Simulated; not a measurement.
**CH6OSSn: single points with varied inputs**

Aim: run CH6OSSn under a spread of inputs, and see what each costs and gives.

Program: an electronic-structure code, Gaussian basis. Level of theory: the settings change from run to run. These are calculated values, not measurements.

**1. The relaxed structure**

An earlier PBE0-D4 in a triple-zeta def2 set relaxation fixed the geometry. Sn takes a core potential in def2 sets; no spin-orbit term is included.

SMILES `C[O][SnH2][SH]`, 10 atoms, charge 0, spin multiplicity 1.

Atoms are counted from 1 here; the program's logs count them from 0.

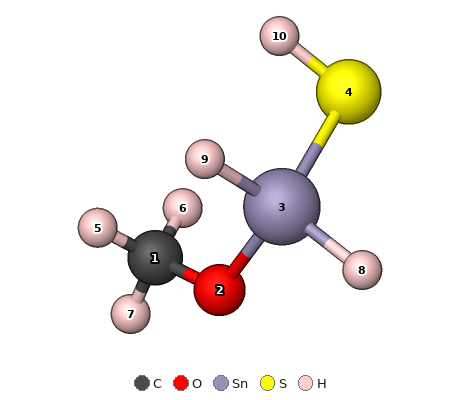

The structure; carbon dark grey, oxygen red, tin purple, sulfur yellow, hydrogen pink; atoms are numbered from 1 in the order of the file.

**2. B2GP-PLYP/def2-mTZVPP**

This run has the search for lower states set to light.

in.yaml reads:

```yaml
crystal:
  periodic: [false, false, false]
  atoms:
    - {symbol: C, position_ang: [-1.020647, 1.268178, -0.135058]}
    - {symbol: O, position_ang: [-1.242557, -0.084176, 0.173811]}
    - {symbol: Sn, position_ang: [0.286634, -1.273871, 0.481027]}
    - {symbol: S, position_ang: [1.740714, -1.157526, -1.423987]}
    - {symbol: H, position_ang: [-0.524055, 1.809409, 0.683369]}
    - {symbol: H, position_ang: [-0.417830, 1.395163, -1.044114]}
    - {symbol: H, position_ang: [-1.990920, 1.742854, -0.306885]}
    - {symbol: H, position_ang: [-0.412271, -2.814539, 0.583491]}
    - {symbol: H, position_ang: [1.134660, -0.707639, 1.850154]}
    - {symbol: H, position_ang: [2.529473, -0.229053, -0.859009]}
basis:
  gaussian: {orbitals: def2-mTZVPP}
hamiltonian: {xc: {name: B2GP-PLYP}}
scf: {lower_state_search: light}
```

On the command line:

```console
$ dft run in.yaml --threads 4 --pin off --events-out ev --progress --plain --max-ram 10444MiB
```

The log of the run:

```text
Functional definition: B2GP-PLYP
  name "B2GP-PLYP"
  cite "Karton, Tarnopolsky, Lamère, Schatz & Martin, J. Phys. Chem. A 112, 12868 (2008) doi:10.1021/jp801805p"
  cite "Becke, Phys. Rev. A 38, 3098 (1988) doi:10.1103/PhysRevA.38.3098"
  cite "Lee, Yang & Parr, Phys. Rev. B 37, 785 (1988) doi:10.1103/PhysRevB.37.785"
  parameter a = 0.65
  parameter c = 0.36
  exchange = (1 - a)*b88_x + a*exact_x
  correlation = (1 - c)*lyp_c + c*(mp2_os + mp2_ss)
1350 factors; integrals over basis functions are off by at most 1.1e-3 eV
mean field evaluation 1: about -19821.1227 eV, gradient 4.5e1 eV
mean field evaluation 2: about -19821.1256 eV, gradient 4.5e1 eV
mean field evaluation 4: about -19825.0367 eV, gradient 4.8e0 eV
mean field evaluation 8: about -19825.0875 eV, gradient 2.2e-1 eV
mean field evaluation 16: about -19825.0878 eV, gradient 1.3e-4 eV
mean field -19825.08775959 eV, -728.5585372378 hartree, gradient 3.1e-6 eV, S^2 0.000000; 0 other end points of the search recorded, 0 dependent functions left out
11 core orbitals not correlated: weight in the atoms' cores, before any rotation towards them, 1.000 or more for the frozen orbitals, at most 0.000 for the correlated occupied ones
reference -19825.08789518 eV, -728.5585422208 hartree; 18, 18 occupied and 107, 107 virtual orbitals, 1350 factors
second order -21.14619026 eV of doubles, -0.00000000 eV of singles
Total energy: -19832.70052368 eV, -728.8383011579 hartree
```

Run time: 2.5 s. Hardware: 4 threads of Intel Xeon Platinum 8488C, shared host; peak memory 0.32 GiB.

**3. BHLYP/def2-TZVP**

Options: multiplicity 3, D3(BJ) with three-body dispersion, high accuracy.

in.yaml: that of step 2 with these lines changed.

```diff
@@ -14,4 +14,5 @@
 basis:
-  gaussian: {orbitals: def2-mTZVPP}
-hamiltonian: {xc: {name: B2GP-PLYP}}
-scf: {lower_state_search: light}
+  gaussian: {orbitals: def2-TZVP}
+magnetization: {spin_polarized: true, initial_magnetization: 2}
+hamiltonian: {xc: {name: BHLYP}, dispersion: d3bjatm}
+accuracy: high
```

Same command.

The log of the run:

```text
Functional definition: BHLYP
  name "BHLYP"
  cite "Becke, J. Chem. Phys. 98, 1372 (1993) doi:10.1063/1.464304"
  cite "Becke, Phys. Rev. A 38, 3098 (1988) doi:10.1103/PhysRevA.38.3098"
  cite "Lee, Yang & Parr, Phys. Rev. B 37, 785 (1988) doi:10.1103/PhysRevB.37.785"
  parameter a = 0.5
  exchange = (1 - a)*b88_x + a*exact_x
  correlation = lyp_c
3554 factors; integrals over basis functions are off by at most 1.2e-8 eV
mean field evaluation 1: about -19833.6414 eV, gradient 4.1e1 eV
mean field evaluation 2: about -19770.6350 eV, gradient 1.1e2 eV
mean field evaluation 4: about -19841.2499 eV, gradient 6.0e0 eV
mean field evaluation 8: about -19841.6423 eV, gradient 6.9e-1 eV
mean field evaluation 16: about -19841.6839 eV, gradient 3.2e-2 eV
mean field evaluation 32: about -19841.6842 eV, gradient 1.3e-3 eV
mean field evaluation 64: about -19841.3850 eV, gradient 4.1e0 eV
mean field -19841.68422747 eV, -729.1684461830 hartree, gradient 9.5e-8 eV, S^2 2.010598; 6 other end points of the search recorded, 0 dependent functions left out
reference -19841.68425881 eV, -729.1684473347 hartree; 30, 28 occupied and 155, 157 virtual orbitals, 3554 factors
Total energy: -19842.02222187 eV, -729.1808672479 hartree
```

Run time: 31 s. Hardware: 4 threads of Intel Xeon Platinum 8488C, shared host; peak memory 1.3 GiB.

⟨S²⟩ 2.011.

**4. BHLYP/def2-TZVP**

Set apart from the defaults: D3(BJ) dispersion, relativity set to none.

in.yaml: that of step 3 with these lines changed.

```diff
@@ -15,4 +15,3 @@
   gaussian: {orbitals: def2-TZVP}
-magnetization: {spin_polarized: true, initial_magnetization: 2}
-hamiltonian: {xc: {name: BHLYP}, dispersion: d3bjatm}
-accuracy: high
+hamiltonian: {xc: {name: BHLYP}, dispersion: d3bj, pseudopotentials: {relativity: none}}
+output: {forces: true}
```

Launched as before.

The log of the run:

```text
Functional definition: BHLYP
  name "BHLYP"
  cite "Becke, J. Chem. Phys. 98, 1372 (1993) doi:10.1063/1.464304"
  cite "Becke, Phys. Rev. A 38, 3098 (1988) doi:10.1103/PhysRevA.38.3098"
  cite "Lee, Yang & Parr, Phys. Rev. B 37, 785 (1988) doi:10.1103/PhysRevB.37.785"
  parameter a = 0.5
  exchange = (1 - a)*b88_x + a*exact_x
  correlation = lyp_c
1440 factors; their error is unknown
mean field evaluation 1: about -19842.0345 eV, gradient 5.0e1 eV
mean field evaluation 2: about -19837.6087 eV, gradient 7.1e1 eV
mean field evaluation 4: about -19846.8224 eV, gradient 2.7e0 eV
mean field evaluation 8: about -19846.8408 eV, gradient 3.0e-2 eV
mean field evaluation 16: about -19847.0486 eV, gradient 1.4e-4 eV
mean field -19847.04860768 eV, -729.3655835193 hartree, gradient 3.5e-5 eV, S^2 0.000000; 0 other end points of the search recorded, 0 dependent functions left out
the calculation of the forces begins
reference -19847.04880583 eV, -729.3655908015 hartree; 29, 29 occupied and 156, 156 virtual orbitals, 1440 factors
Total energy: -19847.38709778 eV, -729.3780228012 hartree
Atom 0 at    -1.020647     1.268178    -0.135058 Å, force    -0.110249     0.160735    -0.055804 eV/Å
Atom 1 at    -1.242557    -0.084176     0.173811 Å, force     0.356750     0.128951    -0.013500 eV/Å
Atom 2 at     0.286634    -1.273871     0.481027 Å, force    -0.211268     0.024116     0.052003 eV/Å
Atom 3 at     1.740714    -1.157526    -1.423987 Å, force     0.143879     0.210053     0.169710 eV/Å
Atom 4 at    -0.524055     1.809409     0.683369 Å, force    -0.135297    -0.191250    -0.218209 eV/Å
Atom 5 at    -0.417830     1.395163    -1.044114 Å, force    -0.171185    -0.071410     0.270424 eV/Å
Atom 6 at    -1.990920     1.742854    -0.306885 Å, force     0.285389    -0.129772     0.050014 eV/Å
Atom 7 at    -0.412271    -2.814539     0.583491 Å, force     0.059880     0.102825     0.005132 eV/Å
Atom 8 at     1.134660    -0.707639     1.850154 Å, force    -0.077392    -0.045252    -0.111051 eV/Å
Atom 9 at     2.529473    -0.229053    -0.859009 Å, force    -0.140507    -0.188995    -0.148719 eV/Å
Dipole moment:     0.236797     0.088311     0.276803 e Å
```

Wall time 2.8 s (4 threads of Intel Xeon Platinum 8488C, shared host); peak memory 0.5 GiB.

Largest force 0.380 eV/Å, dipole 1.80 D.

**5. B3LYP5/STO-3G**

Options: the search for lower states set to full.

in.yaml: that of step 4 with these lines changed.

```diff
@@ -14,4 +14,4 @@
 basis:
-  gaussian: {orbitals: def2-TZVP}
-hamiltonian: {xc: {name: BHLYP}, dispersion: d3bj, pseudopotentials: {relativity: none}}
-output: {forces: true}
+  gaussian: {orbitals: STO-3G}
+hamiltonian: {xc: {name: B3LYP5}}
+scf: {lower_state_search: full}
```

Same command.

The log of the run:

```text
Functional definition: B3LYP5
  name "B3LYP5"
  cite "Stephens, Devlin, Chabalowski & Frisch, J. Phys. Chem. 98, 11623 (1994) doi:10.1021/j100096a001"
  cite "Becke, Phys. Rev. A 38, 3098 (1988) doi:10.1103/PhysRevA.38.3098"
  cite "Lee, Yang & Parr, Phys. Rev. B 37, 785 (1988) doi:10.1103/PhysRevB.37.785"
  cite "Vosko, Wilk & Nusair, Can. J. Phys. 58, 1200 (1980) doi:10.1139/p80-159"
  parameter a0 = 0.2
  parameter ax = 0.72
  parameter ac = 0.81
  exchange = (1 - a0 - ax)*slater_x + ax*b88_x + a0*exact_x
  correlation = (1 - ac)*vwn5_c + ac*lyp_c
691 factors; integrals over basis functions are off by at most 3.8e-5 eV
mean field evaluation 1: about -176170.5869 eV, gradient 2.1e1 eV
mean field evaluation 2: about -176170.5193 eV, gradient 2.1e1 eV
mean field evaluation 4: about -176172.1606 eV, gradient 3.8e0 eV
mean field evaluation 8: about -176172.2213 eV, gradient 2.0e-2 eV
mean field -176172.22125282 eV, -6474.2097172208 hartree, gradient 7.9e-6 eV, S^2 0.000000; 0 other end points of the search recorded, 0 dependent functions left out
reference -176172.22144486 eV, -6474.2097242781 hartree; 43, 43 occupied and 9, 9 virtual orbitals, 691 factors
Total energy: -176172.22144486 eV, -6474.2097242781 hartree
```

Run time: 0.7 s. Hardware: 4 threads of Intel Xeon Platinum 8488C, shared host.

**6. BLYP/def2-mTZVPP**

Options: charge -1, multiplicity 2, atoms shaken by 0.03 Å, D3(BJ) dispersion, relativity set to none.

in.yaml reads:

```yaml
crystal:
  periodic: [false, false, false]
  atoms:
    - {symbol: C, position_ang: [-1.009940, 1.225564, -0.133097]}
    - {symbol: O, position_ang: [-1.236806, -0.070497, 0.146826]}
    - {symbol: Sn, position_ang: [0.330349, -1.260325, 0.499175]}
    - {symbol: S, position_ang: [1.719860, -1.068427, -1.404344]}
    - {symbol: H, position_ang: [-0.514332, 1.824846, 0.681444]}
    - {symbol: H, position_ang: [-0.402544, 1.412396, -1.046493]}
    - {symbol: H, position_ang: [-1.949927, 1.798779, -0.273623]}
    - {symbol: H, position_ang: [-0.404032, -2.828509, 0.636495]}
    - {symbol: H, position_ang: [1.182081, -0.710467, 1.880200]}
    - {symbol: H, position_ang: [2.528946, -0.212818, -0.869745]}
basis:
  gaussian: {orbitals: def2-mTZVPP}
total_charge: -1
magnetization: {spin_polarized: true, initial_magnetization: 1}
hamiltonian: {xc: {name: BLYP}, dispersion: d3bj, pseudopotentials: {relativity: none}}
```

Same command.

The log of the run:

```text
Functional definition: BLYP
  name "BLYP"
  cite "Becke, Phys. Rev. A 38, 3098 (1988) doi:10.1103/PhysRevA.38.3098"
  cite "Lee, Yang & Parr, Phys. Rev. B 37, 785 (1988) doi:10.1103/PhysRevB.37.785"
  parameter beta = 0.0042
  parameter a = 0.04918
  parameter b = 0.132
  parameter c = 0.2533
  parameter d = 0.349
  exchange = b88_x(beta = beta)
  correlation = lyp_c(a = a, b = b, c = c, d = d)
1308 factors; their error is unknown
mean field evaluation 1: about -19842.5774 eV, gradient 2.9e1 eV
mean field evaluation 2: about -19828.8706 eV, gradient 6.6e1 eV
mean field evaluation 4: about -19846.4497 eV, gradient 4.1e0 eV
mean field evaluation 8: about -19846.5283 eV, gradient 1.7e-1 eV
mean field evaluation 16: about -19846.5025 eV, gradient 4.7e-4 eV
mean field evaluation 32: about -19846.4206 eV, gradient 6.4e-1 eV
mean field -19846.50245899 eV, -729.3455129252 hartree, gradient 8.5e-6 eV, S^2 0.750651; 4 other end points of the search recorded, 0 dependent functions left out
reference -19846.50283995 eV, -729.3455269253 hartree; 30, 29 occupied and 106, 107 virtual orbitals, 1308 factors
Total energy: -19846.98054302 eV, -729.3630821892 hartree
```

Wall time 2.6 s (4 threads of Intel Xeon Platinum 8488C, shared host); peak memory 0.25 GiB.

⟨S²⟩ 0.751.

(Continued in part 2 of 2.)
